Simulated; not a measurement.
Re3B: geometry relaxation (part 1 of 2)

Re3B (Cmcm, 8 atoms in the cell), computed with DFT, PBE, plane waves, PAW, no spin polarisation.

The structure derives from an entry of the Crystallography Open Database. Figures and captions count atoms from 1; the log counts them from 0 in places.

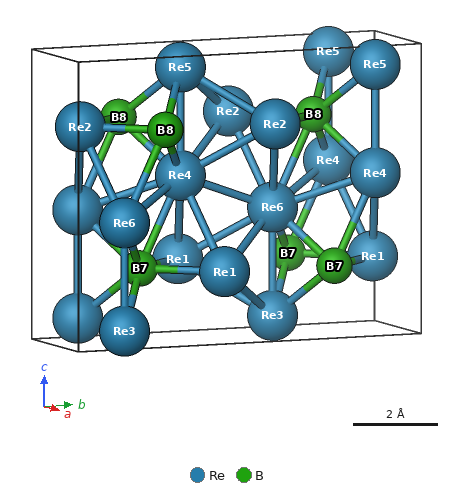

The structure as given in the input (ball-and-stick view of the cell 2 times as large as that of the calculation, set on its symmetry axes, seen slightly off an axis; atoms are numbered from 1 in the order of the input).

**Input**
```yaml
crystal:
  lattice:
    - [1.3933874014, -4.5029396075, 0.0]
    - [1.3933874014, 4.5029396075, 0.0]
    - [0.0, 0.0, 7.0195057794]
  atoms:
    - { symbol: Re, position: [0.5737917849, 0.4262082151, 0.25] }
    - { symbol: Re, position: [0.4262082151, 0.5737917849, 0.75] }
    - { symbol: Re, position: [0.8656525165, 0.1343474835, 0.0632662892] }
    - { symbol: Re, position: [0.1343474835, 0.8656525165, 0.5632662892] }
    - { symbol: Re, position: [0.1343474835, 0.8656525165, 0.9367337108] }
    - { symbol: Re, position: [0.8656525165, 0.1343474835, 0.4367337108] }
    - { symbol: B, position: [0.2532923495, 0.7467076505, 0.25] }
    - { symbol: B, position: [0.7467076505, 0.2532923495, 0.75] }
basis:
  ecutwfc: 420
kpoints:
  mp_grid: { grid: [6, 6, 2] }
hamiltonian:
  xc: pbe
scf:
  occupations: { method: fermi_dirac, width: 0.15 }
output:
  forces: true
  stress: true
  eigenvalues: true
  write_density: true
  write_potential: true
  elf: true
  volumetric_format: npy
relax:
  adjacent_minimum: "off"
  f_tol: 0.01
  max_steps: 30
  cell: { stress_tol: 0.1, fix: [volume] }
```

Machine: 1 thread of Arm Neoverse V1, 24 GiB of memory available, shared host.

Run as:
```bash
dft run input.yaml --threads 1 --pin off --max-ram 2560MiB --backend cpu --events-out ev --progress --plain --runs-dir out
```

**Log**
```
band count auto-derived: 59 (N_el = 96.0; filled up to band 48; 58 by the electrons, moments and atoms)
Engine: dft, aarch64-unknown-linux-gnu
Pseudopotentials: kind: paw
Pseudopotential: Re, paw, valence charge 15, recommended cutoff 420 eV (normal), Re.paw
Pseudopotential: B, paw, valence charge 3, recommended cutoff 420 eV (normal), B.paw
Functional definition: PBE
  parameter kappa = 0.804
  parameter beta = 0.06672455060314922
  exchange = pbe_x(kappa = kappa, mu = beta*pi^2/3)
  correlation = pbe_c(beta = beta)
Crystal: 8 atoms, lattice volume = 88.086 Å³
Basis set: ecut = 420 eV, 1729 PW (Γ), exchange–correlation on 64×64×96 points (8 copies of the dense FFT grid, shifted against one another)
Bands: 59, of which v1, the nominal top of the filled ones, is band 48 counted from 1 (47 counted from 0)
Symmetry: 8 space group operations
Space group: Cmcm (ITA 63), of the structure as read, at distance tolerance 4.4e-5 Å
k-points: 26 of 72
Non-local potential: Re, projectors of the file, l = 0: 3, l = 1: 2, l = 2: 2, l = 3: 1
Non-local potential: B, projectors of the file, l = 0: 2, l = 1: 2, l = 2: 1
PAW form: soft (Blöchl's): semilocal exchange-correlation on the pseudo side does not see the compensation charge
PAW one-centre angular grid: Re, 590 points (default); XC on 64 Gauss nodes
PAW one-centre angular grid: B, 110 points (default); XC on 64 Gauss nodes
Initial density: superposition of atomic densities (neutral atoms: chi_scale 0, normalization atom), corrected by the library's trained network
Initial wavefunctions: pseudopotential atomic-orbital guess
Functional: x = pbe(κ = 0.804, μ = 0.2195149727645171), c = pbe(β = 0.06672455060314922)
SCF iter   1: F=—  HF=-65520.115815 eV  |F-HF|=—  |Δ(HF+E_count)|=         —  Δρ=8.77e-3  dr2=3.24e-2  ethr=1.77e-3  ⟨swp⟩=5.2  Hψ=5331  notcnv=0
preconditioner: auto → Kerker (q_TF=auto, 2.768 Å⁻¹)  [metal: Δε(μ)=0.151 eV  Ē_g=7.324 eV  σ=0.150 eV  W_gap=0.24  n_scr=28 (ndim 8)  ℏωp=27.4 eV  f_vac=0.000  D(μ)=2.55/eV (n_scr^D=14)]
SCF iter   2: F=—  HF=-65520.118569 eV  |F-HF|=—  |Δ(HF+E_count)|=   2.75e-3  Δρ=5.15e-3  dr2=1.22e-2  ethr=3.37e-5  ⟨swp⟩=1.2  Hψ=1772  notcnv=0
SCF iter   3: F=—  HF=-65520.119159 eV  |F-HF|=—  |Δ(HF+E_count)|=   5.90e-4  Δρ=3.85e-4  dr2=1.12e-4  ethr=1.27e-5  ⟨swp⟩=2.0  Hψ=2136  notcnv=0
SCF iter   4: F=—  HF=-65520.119150 eV  |F-HF|=—  |Δ(HF+E_count)|=   8.97e-6  Δρ=7.16e-5  dr2=1.78e-6  ethr=1.17e-7  ⟨swp⟩=2.0  Hψ=2172  notcnv=0
SCF iter   5: F=—  HF=-65520.119247 eV  |F-HF|=—  |Δ(HF+E_count)|=   9.64e-5  Δρ=1.16e-5  dr2=1.27e-7  ethr=1.86e-9  ⟨swp⟩=2.2  Hψ=2428  notcnv=0
SCF iter   6: F=-65520.119247 eV  HF=-65520.119247 eV  |F-HF|=2.25e-9  |Δ(HF+E_count)|=   1.26e-8  Δρ=1.99e-6  dr2=4.07e-9  ethr=1.04e-10  ⟨swp⟩=7.9  Hψ=8872  notcnv=0
SCF 1 converged in 6 iterations: F = -65520.119247 eV  dr2 = 4.07e-9
  greatest PAW one-centre occupation: 1.000 electrons in one spin orbital (limit 2), on the Re atom at site 5 (counted from 0), in its partial waves of l = 0
relax step   1: F+E_penalty+E_count = -65520.11924673 eV  Δ(F+E_penalty+E_count) = +0.000e0 eV  max|allowed force component| = 7.312e-2 eV/Å  Δτ_max = 0.0000 Å  P = +62.279 GPa  Ω = 88.086 Å³  fix = [volume]  reactions: volume +62.279 GPa  (6 SCF iters, dr2 threshold 1.00e-7 eV, accepted)
Basis set: ecut = 420 eV, 1725 PW (Γ), exchange–correlation on 64×64×96 points (8 copies of the dense FFT grid, shifted against one another)
Initial density: handed on by an earlier stage of this run
Initial wavefunctions: those handed on with the density
iter 1 solved again at ethr=7.34e-7 eV; its pass at ethr=3.10e-3 eV (dr2=7.04e-4 eV) is discarded
SCF iter   1: F=—  HF=-65520.119605 eV  |F-HF|=—  |Δ(HF+E_count)|=         —  Δρ=8.82e-4  dr2=6.84e-4  ethr=7.34e-7  ⟨swp⟩=2.1  Hψ=5590  notcnv=0
preconditioner: auto → Kerker (q_TF=auto, 2.768 Å⁻¹)  [metal: Δε(μ)=0.158 eV  Ē_g=7.325 eV  σ=0.150 eV  W_gap=0.25  n_scr=28 (ndim 8)  ℏωp=27.4 eV  f_vac=0.000  D(μ)=2.57/eV (n_scr^D=14)]
SCF iter   2: F=—  HF=-65520.119479 eV  |F-HF|=—  |Δ(HF+E_count)|=   1.26e-4  Δρ=5.00e-4  dr2=2.28e-4  ethr=7.12e-7  ⟨swp⟩=1.2  Hψ=1553  notcnv=0
SCF iter   3: F=—  HF=-65520.119506 eV  |F-HF|=—  |Δ(HF+E_count)|=   2.72e-5  Δρ=5.69e-5  dr2=3.54e-6  ethr=2.37e-7  ⟨swp⟩=2.0  Hψ=2160  notcnv=0
iter 4 did not close the SCF: its close was put off for the readings that it lacked (scf_convergence_deferred on its scf_iter line)
SCF iter   4: F=-65520.119505 eV  HF=-65520.119505 eV  |F-HF|=4.76e-8  |Δ(HF+E_count)|=   1.08e-6  Δρ=1.28e-5  dr2=9.32e-8  ethr=3.69e-9  ⟨swp⟩=2.0  Hψ=2172  notcnv=0
iter 5 did not close the SCF: its close was put off for the readings that it lacked (scf_convergence_deferred on its scf_iter line)
SCF iter   5: F=-65520.119505 eV  HF=-65520.119505 eV  |F-HF|=1.09e-9  |Δ(HF+E_count)|=   1.87e-8  Δρ=2.02e-6  dr2=2.82e-9  ethr=9.71e-11  ⟨swp⟩=2.0  Hψ=2172  notcnv=0
SCF iter   6: F=-65520.119505 eV  HF=-65520.119505 eV  |F-HF|=7.28e-12  |Δ(HF+E_count)|=  6.18e-10  Δρ=2.52e-7  dr2=5.94e-11  ethr=2.94e-12  ⟨swp⟩=4.3  Hψ=7607  notcnv=0
SCF 2 converged in 6 iterations: F = -65520.119505 eV  dr2 = 5.94e-11
relax step   2: F+E_penalty+E_count = -65520.11950492 eV  Δ(F+E_penalty+E_count) = -2.582e-4 eV  max|allowed force component| = 4.582e-2 eV/Å  Δτ_max = 0.0059 Å  P = +62.176 GPa  Ω = 88.086 Å³  energy of the carried Pulay correction = +4.941e-15 eV  fix = [volume]  reactions: volume +62.176 GPa  (6 SCF iters, dr2 threshold 3.34e-7 eV, accepted)
iter 1 solved again at ethr=7.84e-8 eV; its pass at ethr=3.10e-3 eV (dr2=7.53e-5 eV) is discarded
SCF iter   1: F=—  HF=-65520.119875 eV  |F-HF|=—  |Δ(HF+E_count)|=         —  Δρ=3.39e-4  dr2=8.56e-5  ethr=7.84e-8  ⟨swp⟩=3.0  Hψ=6485  notcnv=0
preconditioner: auto → Kerker (q_TF=auto, 2.768 Å⁻¹)  [metal: Δε(μ)=0.149 eV  Ē_g=7.327 eV  σ=0.150 eV  W_gap=0.24  n_scr=28 (ndim 8)  ℏωp=27.4 eV  f_vac=0.000  D(μ)=2.56/eV (n_scr^D=14)]
SCF iter   2: F=—  HF=-65520.119955 eV  |F-HF|=—  |Δ(HF+E_count)|=   8.01e-5  Δρ=1.94e-4  dr2=3.05e-5  ethr=7.84e-8  ⟨swp⟩=1.0  Hψ=1534  notcnv=0
iter 3 did not close the SCF: its close was put off for the readings that it lacked (scf_convergence_deferred on its scf_iter line)
SCF iter   3: F=-65520.119944 eV  HF=-65520.119944 eV  |F-HF|=2.18e-7  |Δ(HF+E_count)|=   1.04e-5  Δρ=2.16e-5  dr2=3.61e-7  ethr=3.17e-8  ⟨swp⟩=2.0  Hψ=2146  notcnv=0
iter 4 did not close the SCF: its close was put off for the readings that it lacked (scf_convergence_deferred on its scf_iter line)
SCF iter   4: F=-65520.119944 eV  HF=-65520.119944 eV  |F-HF|=1.35e-9  |Δ(HF+E_count)|=   9.81e-8  Δρ=2.87e-6  dr2=4.00e-9  ethr=3.76e-10  ⟨swp⟩=2.0  Hψ=2169  notcnv=0
iter 5 did not close the SCF: its close was put off for the readings that it lacked (scf_convergence_deferred on its scf_iter line)
SCF iter   5: F=-65520.119944 eV  HF=-65520.119944 eV  |F-HF|=1.02e-10  |Δ(HF+E_count)|=  2.69e-10  Δρ=5.63e-7  dr2=2.37e-10  ethr=4.16e-12  ⟨swp⟩=2.0  Hψ=2243  notcnv=0
SCF iter   6: F=-65520.119944 eV  HF=-65520.119944 eV  |F-HF|=0.00e0  |Δ(HF+E_count)|=  5.09e-11  Δρ=6.73e-8  dr2=3.08e-12  ethr=1.00e-12  ⟨swp⟩=5.1  Hψ=7233  notcnv=0
SCF 3 converged in 6 iterations: F = -65520.119944 eV  dr2 = 3.08e-12
relax step   3: F+E_penalty+E_count = -65520.11994428 eV  Δ(F+E_penalty+E_count) = -4.394e-4 eV  max|allowed force component| = 4.663e-3 eV/Å  Δτ_max = 0.0018 Å  P = +62.207 GPa  Ω = 88.086 Å³  energy of the carried Pulay correction = -2.206e-17 eV  fix = [volume]  reactions: volume +62.207 GPa  (6 SCF iters, dr2 threshold 8.00e-7 eV, accepted)
Initial wavefunctions: pseudopotential atomic-orbital guess (no wavefunctions were taken with the density)
iter 1 solved again at ethr=1.36e-8 eV; its pass at ethr=3.10e-3 eV (dr2=1.30e-5 eV) is discarded
SCF iter   1: F=—  HF=-65520.119831 eV  |F-HF|=—  |Δ(HF+E_count)|=         —  Δρ=1.23e-6  dr2=3.22e-10  ethr=1.36e-8  ⟨swp⟩=3.8  Hψ=9604  notcnv=0
eigensolver tolerance schedule: the retry pair's looser diagonalisation over-reported the residual by 40472.55 of it (diagonalisation noise at 0.22 of the residual, at the tolerance the schedule requests for it); recorded, not acted on — ethr = c·dr2/N_el stays at c = 1.0e-1
preconditioner: auto → Kerker (q_TF=auto, 2.768 Å⁻¹)  [metal: Δε(μ)=0.150 eV  Ē_g=7.327 eV  σ=0.150 eV  W_gap=0.24  n_scr=28 (ndim 8)  ℏωp=27.4 eV  f_vac=0.000  D(μ)=2.56/eV (n_scr^D=14)]
SCF iter   2: F=—  HF=-65520.119926 eV  |F-HF|=—  |Δ(HF+E_count)|=   9.48e-5  Δρ=7.20e-7  dr2=8.49e-11  ethr=1.00e-12  ⟨swp⟩=3.1  Hψ=3717  notcnv=0
iter 3 did not close the SCF: its close was put off for the readings that it lacked (scf_convergence_deferred on its scf_iter line)
SCF iter   3: F=-65520.119926 eV  HF=-65520.119926 eV  |F-HF|=2.91e-11  |Δ(HF+E_count)|=  2.18e-11  Δρ=4.15e-7  dr2=2.89e-11  ethr=1.00e-12  ⟨swp⟩=1.0  Hψ=1534  notcnv=0
iter 4 did not close the SCF: its close was put off for the readings that it lacked (scf_convergence_deferred on its scf_iter line)
SCF iter   4: F=-65520.119926 eV  HF=-65520.119926 eV  |F-HF|=0.00e0  |Δ(HF+E_count)|=  3.64e-11  Δρ=2.39e-8  dr2=2.56e-13  ethr=1.00e-12  ⟨swp⟩=1.0  Hψ=1534  notcnv=0
iter 5 did not close the SCF: its close was put off for the readings that it lacked (scf_convergence_deferred on its scf_iter line)
SCF iter   5: F=-65520.119926 eV  HF=-65520.119926 eV  |F-HF|=0.00e0  |Δ(HF+E_count)|=  2.18e-11  Δρ=9.06e-9  dr2=4.84e-14  ethr=1.00e-12  ⟨swp⟩=1.0  Hψ=1534  notcnv=0
iter 6 did not close the SCF: its close was put off for the readings that it lacked (scf_convergence_deferred on its scf_iter line)
SCF iter   6: F=-65520.119926 eV  HF=-65520.119926 eV  |F-HF|=2.91e-11  |Δ(HF+E_count)|=  2.18e-11  Δρ=5.07e-9  dr2=8.93e-15  ethr=1.00e-12  ⟨swp⟩=1.0  Hψ=1534  notcnv=0
SCF iter   7: F=-65520.119926 eV  HF=-65520.119926 eV  |F-HF|=1.46e-11  |Δ(HF+E_count)|=  4.37e-11  Δρ=2.26e-9  dr2=2.21e-15  ethr=1.00e-12  ⟨swp⟩=2.0  Hψ=3773  notcnv=0
SCF 4 converged in 7 iterations: F = -65520.119926 eV  dr2 = 2.21e-15
relax step   4: F+E_penalty+E_count = -65520.11992596 eV  Δ(F+E_penalty+E_count) = +1.832e-5 eV  max|allowed force component| = 4.661e-3 eV/Å  Δτ_max = 0.0000 Å  P = +62.207 GPa  Ω = 88.086 Å³  fix = [volume]  reactions: volume +62.207 GPa  stress off target by 2.16e-2 GPa on what of the cell is left free  SCF on the basis re-selected at this cell (its energy is not comparable with the rows above)  (7 SCF iters)
```

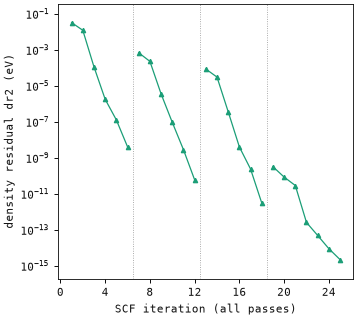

Convergence of the self-consistent field: density residual dr2 against the SCF iteration. The dotted lines part the SCF passes of the relaxation: geometry steps, rejected trials and re-solves on a re-selected basis. The passes take 6, 6, 6 and 7 iterations.

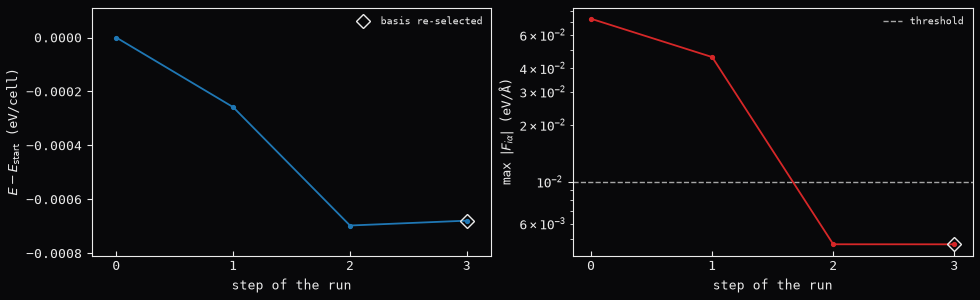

Progress of the relaxation, step by step (the first geometry is step 0 here and step 1 in the log). The largest moves relative to the cell, 0.004 Å, are those of Re1 and Re2. By element the largest moves are Re 0.004 Å, B 0.001 Å. Distances before and after: Re3–Re6 2.622 → 2.626 Å. The space group stays Cmcm (No. 63). The energy falls by 0.7 meV per cell of the calculation in 2 geometry steps. The largest force component goes from 0.073 to 0.0047 eV/Å. Pressure: 62.28 GPa at the start and 62.21 GPa at the end. A last SCF at the same geometry on a re-selected plane-wave basis shifts the energy by +0.0 meV per cell of the calculation. (Atoms are counted from 1 in the order of the input.)
